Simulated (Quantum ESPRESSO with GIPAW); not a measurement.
# Polymorphs of BP and their 31P parameters

All values are calculated: GIPAW with PBEsol, plane-wave PAW files from pslibrary 1.0.0 recipes, without spin-orbit coupling and without the macroscopic shape term, which differs by a few ppm between crystals (Quantum ESPRESSO with GIPAW, a patched development version). 

Some cells are computed entries of the Materials Project and may be hypothetical forms.

2 structures of BP from crystal databases, some of which may be hypothetical or stable only far from ambient conditions:

| form | space group | atoms in the primitive cell | its edges (Å) | geometry | P sites |
| --- | --- | --- | --- | --- | --- |
| A | P6_3mc | 4 | 3.19, 3.19, 5.29 | as given | PB4 (2 atoms) |
| B | F-43m | 2 | 3.21, 3.21, 3.21 | as given | PB4 (1 atom) |

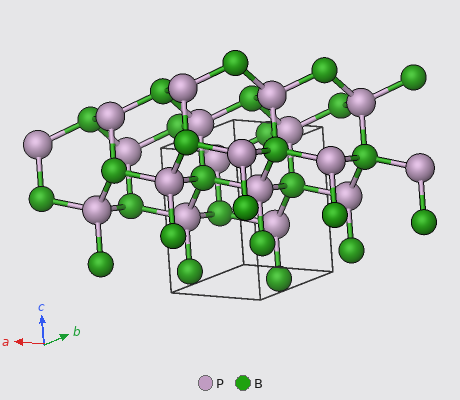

Form A (phosphorus pink, boron green). 3×3×1 cells are drawn. Some periodic images of atoms are drawn too.

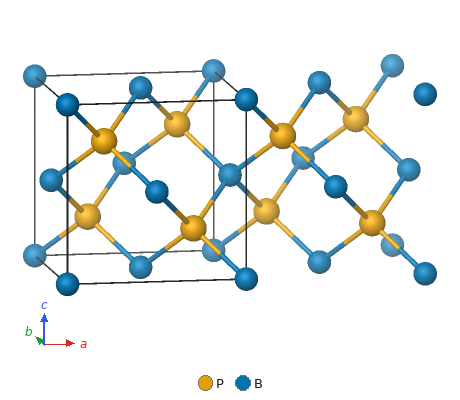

Form B (phosphorus orange, boron blue). Bonds to atoms that aren't drawn are left out. 2×1×1 conventional cells are drawn. Some periodic images of atoms are drawn too.

One of them gives these 31P lines:

| σ_iso (ppm) | relative area | span (ppm) |
| --- | --- | --- |
| 431.9 | 1 | 0.0 |

Q: Which of the structures gives this set of lines?

Form B (F-43m). The calculated lines of all forms:

| form | σ_iso (ppm) | relative area | span (ppm) |
| --- | --- | --- | --- |
| A | 451.5 | 1 | 37.2 |
| B | 431.9 | 1 | 0.0 |

What tells it apart: from A, the span (0 against 37 ppm).

Measured cost of this study's runs, whether or not they are used above (PBEsol, BP, cutoff 55 Ry), on shared hosts:

| program | run | atoms | k-mesh | hardware | wall time |
| --- | --- | --- | --- | --- | --- |
| Quantum ESPRESSO's pw.x | SCF | 2 | 13×13×13 | 4 MPI ranks of Arm Neoverse V1 | 7.2 s |
| Quantum ESPRESSO's gipaw.x | NMR shieldings | 2 | 13×13×13 | 4 MPI ranks of Arm Neoverse V1 | 50 s |
| Quantum ESPRESSO's pw.x | SCF | 4 | 12×12×7 | 4 MPI ranks of Arm Neoverse N1 | 44 s |
| Quantum ESPRESSO's gipaw.x | NMR shieldings | 4 | 12×12×7 | 4 MPI ranks of Arm Neoverse N1 | 8.3 min |

Each time is that of one step. Some steps read the files of earlier runs, which need not all be listed here.

[Hosts, paths, dates, database ids (printed as entryN), source tags and the programs' standing remarks are cut or masked in the printed files.]

[This study's Quantum ESPRESSO runs used a patched development version (8.0dev).]
